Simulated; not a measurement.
# C₂H₅I: single points with varied inputs, part 2 of 2

Gaussian basis; the settings change from run to run.

## Step 8: B3LYP5/STO-3G

Options: multiplicity 3, restricted open-shell orbitals, relativity set to scalar, the search for lower states set to full.

in.yaml

```yaml
crystal:
  periodic: [false, false, false]
  atoms:
    - {symbol: C, position_ang: [-0.488708, 0.575010, -0.306725]}
    - {symbol: C, position_ang: [0.264164, -0.640990, 0.166960]}
    - {symbol: I, position_ang: [2.127064, -0.123173, 1.104941]}
    - {symbol: H, position_ang: [-1.427344, 0.261341, -0.775894]}
    - {symbol: H, position_ang: [0.085958, 1.139334, -1.042495]}
    - {symbol: H, position_ang: [-0.730281, 1.243071, 0.521161]}
    - {symbol: H, position_ang: [0.540303, -1.307952, -0.646807]}
    - {symbol: H, position_ang: [-0.279055, -1.203741, 0.922958]}
basis:
  gaussian: {orbitals: STO-3G}
magnetization: {spin_polarized: false, initial_magnetization: 2}
hamiltonian: {xc: {name: B3LYP5}, pseudopotentials: {relativity: scalar}}
scf: {lower_state_search: full}
```

Started as:

```sh
$ dft run in.yaml --threads 4 --pin off --events-out ev --progress --plain --max-ram 10444MiB
```

The program printed:

```text
Functional definition: B3LYP5
  name "B3LYP5"
  cite "Stephens, Devlin, Chabalowski & Frisch, J. Phys. Chem. 98, 11623 (1994) doi:10.1021/j100096a001"
  cite "Becke, Phys. Rev. A 38, 3098 (1988) doi:10.1103/PhysRevA.38.3098"
  cite "Lee, Yang & Parr, Phys. Rev. B 37, 785 (1988) doi:10.1103/PhysRevB.37.785"
  cite "Vosko, Wilk & Nusair, Can. J. Phys. 58, 1200 (1980) doi:10.1139/p80-159"
  parameter a0 = 0.2
  parameter ax = 0.72
  parameter ac = 0.81
  exchange = (1 - a0 - ax)*slater_x + ax*b88_x + a0*exact_x
  correlation = (1 - ac)*vwn5_c + ac*lyp_c
495 factors; integrals over basis functions are off by at most 2.6e-5 eV
mean field evaluation 1: about -192180.5972 eV, gradient 7.6e0 eV
mean field evaluation 2: about -192180.5760 eV, gradient 7.5e0 eV
mean field evaluation 4: about -192180.8591 eV, gradient 5.0e-1 eV
mean field evaluation 8: about -192180.8619 eV, gradient 4.9e-3 eV
mean field evaluation 16: about -192180.8619 eV, gradient 3.9e-5 eV
mean field evaluation 32: about -192180.8504 eV, gradient 8.4e-2 eV
mean field evaluation 64: about -192061.3131 eV, gradient 1.0e2 eV
mean field evaluation 96: about -192180.8619 eV, gradient 6.8e-5 eV
mean field evaluation 128: about -192180.8252 eV, gradient 2.6e-1 eV
mean field evaluation 160: about -192180.8619 eV, gradient 2.5e-5 eV
mean field -192180.86185770 eV, -7062.5164084035 hartree, gradient 2.7e-6 eV, S^2 2.000000; 12 other end points of the search recorded, 0 dependent functions left out
reference -192180.86202452 eV, -7062.5164145341 hartree; 36, 34 occupied and 6, 8 virtual orbitals, 495 factors
Total energy: -192180.86202452 eV, -7062.5164145341 hartree
Relativity: scalar
```

Wall time 3.8 s (4 threads of Arm Neoverse V2, shared host).

## Step 9: CAM-B3LYP/def2-TZVPD

This run has atoms shaken by 0.15 Å, D4 dispersion.

in.yaml

```yaml
crystal:
  periodic: [false, false, false]
  atoms:
    - {symbol: C, position_ang: [-0.252333, 0.700946, -0.151128]}
    - {symbol: C, position_ang: [0.142999, -0.923722, -0.084393]}
    - {symbol: I, position_ang: [1.980605, -0.071010, 1.165986]}
    - {symbol: H, position_ang: [-1.406442, 0.474944, -1.036874]}
    - {symbol: H, position_ang: [-0.019659, 1.106170, -1.155483]}
    - {symbol: H, position_ang: [-0.856325, 1.221955, 0.781973]}
    - {symbol: H, position_ang: [0.570864, -1.203859, -0.724701]}
    - {symbol: H, position_ang: [-0.469749, -1.254445, 0.942255]}
basis:
  gaussian: {orbitals: def2-TZVPD}
hamiltonian: {xc: {name: CAM-B3LYP}, dispersion: d4}
output: {forces: true}
```

The command is unchanged.

The program printed:

```text
Functional definition: CAM-B3LYP
  name "CAM-B3LYP"
  cite "Yanai, Tew & Handy, Chem. Phys. Lett. 393, 51 (2004) doi:10.1016/j.cplett.2004.06.011"
  cite "Iikura, Tsuneda, Yanai & Hirao, J. Chem. Phys. 115, 3540 (2001) doi:10.1063/1.1383587"
  cite "Becke, Phys. Rev. A 38, 3098 (1988) doi:10.1103/PhysRevA.38.3098"
  cite "Lee, Yang & Parr, Phys. Rev. B 37, 785 (1988) doi:10.1103/PhysRevB.37.785"
  cite "Vosko, Wilk & Nusair, Can. J. Phys. 58, 1200 (1980) doi:10.1139/p80-159"
  parameter alpha = 0.19
  parameter beta = 0.46
  parameter omega = 0.33/bohr
  parameter ac = 0.81
  # Exact exchange under (alpha + beta erf(omega r))/r, Becke's under what is left of 1/r.
  exchange = (1 - alpha - beta)*b88_x + beta*b88_x_sr(omega) + alpha*exact_x + beta*exact_x_lr(omega)
  correlation = (1 - ac)*vwn5_c + ac*lyp_c
1046 factors; their error is unknown
433 factors; integrals over basis functions are off by at most 3.6e-5 eV
mean field evaluation 1: about -10245.5407 eV, gradient 4.0e1 eV
mean field evaluation 2: about -10243.9001 eV, gradient 4.6e1 eV
mean field evaluation 4: about -10249.4075 eV, gradient 2.1e0 eV
mean field evaluation 8: about -10249.4160 eV, gradient 5.1e-2 eV
mean field evaluation 16: about -10249.5755 eV, gradient 7.7e-3 eV
mean field -10249.57545498 eV, -376.6649505588 hartree, gradient 4.5e-5 eV, S^2 0.000000; 0 other end points of the search recorded, 0 dependent functions left out
the calculation of the forces begins
reference -10249.57558750 eV, -376.6649554286 hartree; 21, 21 occupied and 157, 157 virtual orbitals, 1046 factors
Total energy: -10249.70141390 eV, -376.6695794636 hartree
Atom 0 at    -0.252333     0.700946    -0.151128 Å, force    -6.387414    -3.365673    -3.347272 eV/Å
Atom 1 at     0.142999    -0.923722    -0.084393 Å, force   -11.083144    13.341035    22.535762 eV/Å
Atom 2 at     1.980605    -0.071010     1.165986 Å, force     0.444447    -1.199054     0.037216 eV/Å
Atom 3 at    -1.406442     0.474944    -1.036874 Å, force     1.527720     0.348012     2.396703 eV/Å
Atom 4 at    -0.019659     1.106170    -1.155483 Å, force     1.338281     0.956603     1.603683 eV/Å
Atom 5 at    -0.856325     1.221955     0.781973 Å, force     2.329239    -1.316178    -2.796854 eV/Å
Atom 6 at     0.570864    -1.203859    -0.724701 Å, force    10.028038    -8.332584   -16.518099 eV/Å
Atom 7 at    -0.469749    -1.254445     0.942255 Å, force     1.802834    -0.432161    -3.911139 eV/Å
Dipole moment:    -0.389256    -0.069425    -0.197835 e Å
```

Wall time 3.5 s (4 threads of Arm Neoverse V2, shared host); peak memory 0.42 GiB.

Largest force 28.437 eV/Å, dipole 2.12 D.

## Step 10: CAM-B3LYP/def2-TZVPP

Set apart from the defaults: relativity set to scalar.

in.yaml

```yaml
crystal:
  periodic: [false, false, false]
  atoms:
    - {symbol: C, position_ang: [-0.488708, 0.575010, -0.306725]}
    - {symbol: C, position_ang: [0.264164, -0.640990, 0.166960]}
    - {symbol: I, position_ang: [2.127064, -0.123173, 1.104941]}
    - {symbol: H, position_ang: [-1.427344, 0.261341, -0.775894]}
    - {symbol: H, position_ang: [0.085958, 1.139334, -1.042495]}
    - {symbol: H, position_ang: [-0.730281, 1.243071, 0.521161]}
    - {symbol: H, position_ang: [0.540303, -1.307952, -0.646807]}
    - {symbol: H, position_ang: [-0.279055, -1.203741, 0.922958]}
basis:
  gaussian: {orbitals: def2-TZVPP}
hamiltonian: {xc: {name: CAM-B3LYP}, pseudopotentials: {relativity: scalar}}
output: {forces: true}
```

Launched as before.

The program printed:

```text
Functional definition: CAM-B3LYP
  name "CAM-B3LYP"
  cite "Yanai, Tew & Handy, Chem. Phys. Lett. 393, 51 (2004) doi:10.1016/j.cplett.2004.06.011"
  cite "Iikura, Tsuneda, Yanai & Hirao, J. Chem. Phys. 115, 3540 (2001) doi:10.1063/1.1383587"
  cite "Becke, Phys. Rev. A 38, 3098 (1988) doi:10.1103/PhysRevA.38.3098"
  cite "Lee, Yang & Parr, Phys. Rev. B 37, 785 (1988) doi:10.1103/PhysRevB.37.785"
  cite "Vosko, Wilk & Nusair, Can. J. Phys. 58, 1200 (1980) doi:10.1139/p80-159"
  parameter alpha = 0.19
  parameter beta = 0.46
  parameter omega = 0.33/bohr
  parameter ac = 0.81
  # Exact exchange under (alpha + beta erf(omega r))/r, Becke's under what is left of 1/r.
  exchange = (1 - alpha - beta)*b88_x + beta*b88_x_sr(omega) + alpha*exact_x + beta*exact_x_lr(omega)
  correlation = (1 - ac)*vwn5_c + ac*lyp_c
1066 factors; their error is unknown
264 factors; integrals over basis functions are off by at most 8.3e-5 eV
mean field evaluation 1: about -10252.5932 eV, gradient 4.4e1 eV
mean field evaluation 2: about -10251.9541 eV, gradient 4.6e1 eV
mean field evaluation 4: about -10257.0149 eV, gradient 2.0e0 eV
mean field evaluation 8: about -10257.0228 eV, gradient 1.9e-2 eV
mean field evaluation 16: about -10257.2155 eV, gradient 1.3e-3 eV
mean field -10257.21546790 eV, -376.9457158551 hartree, gradient 2.1e-5 eV, S^2 0.000000; 0 other end points of the search recorded, 0 dependent functions left out
the calculation of the forces begins
reference -10257.21558547 eV, -376.9457201757 hartree; 21, 21 occupied and 161, 161 virtual orbitals, 1066 factors
Total energy: -10257.21558547 eV, -376.9457201757 hartree
Relativity: scalar
Atom 0 at    -0.488708     0.575010    -0.306725 Å, force    -0.121383     0.093126    -0.069591 eV/Å
Atom 1 at     0.264164    -0.640990     0.166960 Å, force     0.033416    -0.175522     0.029117 eV/Å
Atom 2 at     2.127064    -0.123173     1.104941 Å, force     0.064038     0.005982     0.033044 eV/Å
Atom 3 at    -1.427344     0.261341    -0.775894 Å, force     0.084712     0.041788     0.041478 eV/Å
Atom 4 at     0.085958     1.139334    -1.042495 Å, force    -0.054103    -0.047266     0.063926 eV/Å
Atom 5 at    -0.730281     1.243071     0.521161 Å, force     0.018683    -0.056479    -0.075523 eV/Å
Atom 6 at     0.540303    -1.307952    -0.646807 Å, force    -0.064085     0.075737     0.087227 eV/Å
Atom 7 at    -0.279055    -1.203741     0.922958 Å, force     0.038722     0.062634    -0.109679 eV/Å
Dipole moment:    -0.367312    -0.063019    -0.187538 e Å
```

Run time: 3.1 s. Hardware: 4 threads of Arm Neoverse V2, shared host; peak memory 0.36 GiB.

Largest force 0.181 eV/Å, dipole 2.00 D.

## Step 11: The runs in one table

```
                 level  charge  multiplicity              geometry  functions  energy (eV)   time
     wB97X-V/def2-TZVP       1             2               relaxed        142   -10247.892   19 s
     B2PLYP/def2-mTZVP       0             3               relaxed         89   -10240.061   14 s
   wB97X-V/def2-mTZVPP       0             1  shaken, point charge         99   -10247.367    4 s
    B2GP-PLYP/def2-SVP       0             3  shaken, point charge         79   -10235.180    3 s
       RPBE/def2-mTZVP       0             1                shaken         89   -10256.970  0.7 s
rPW86-PBE/ANO-RCC-VTZP      -1             2                scaled        198  -195833.677   11 s
         B3LYP5/STO-3G       0             3               relaxed         42  -192180.862  3.8 s
  CAM-B3LYP/def2-TZVPD       0             1                shaken        178   -10249.701  3.5 s
  CAM-B3LYP/def2-TZVPP       0             1               relaxed        182   -10257.216  3.1 s
```

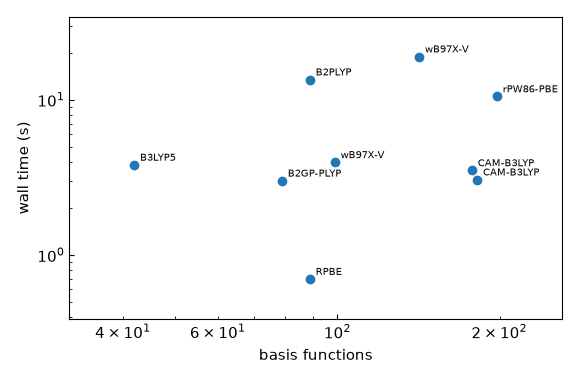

Wall time against the number of basis functions (shared host).

## Step 12: Outcome

This closing draws on all 2 parts.

| quantity | value |
| --- | --- |
| runs | 9 |
| quickest | RPBE/def2-mTZVP, 0.7 s |
| slowest | wB97X-V/def2-TZVP, 19 s |

In words: The runs differ in state or geometry as well as level, so their energies can't be set against each other. wB97X-V/def2-TZVP took 27 times as long as RPBE/def2-mTZVP. The jobs differ in tasks and options as well as level. At the PBE0-D4/def2-TZVP geometry and in the same state, runs without warnings or point charges leave forces up to 0.18 eV/Å (CAM-B3LYP/def2-TZVPP), against 28.4 eV/Å where the atoms were moved.
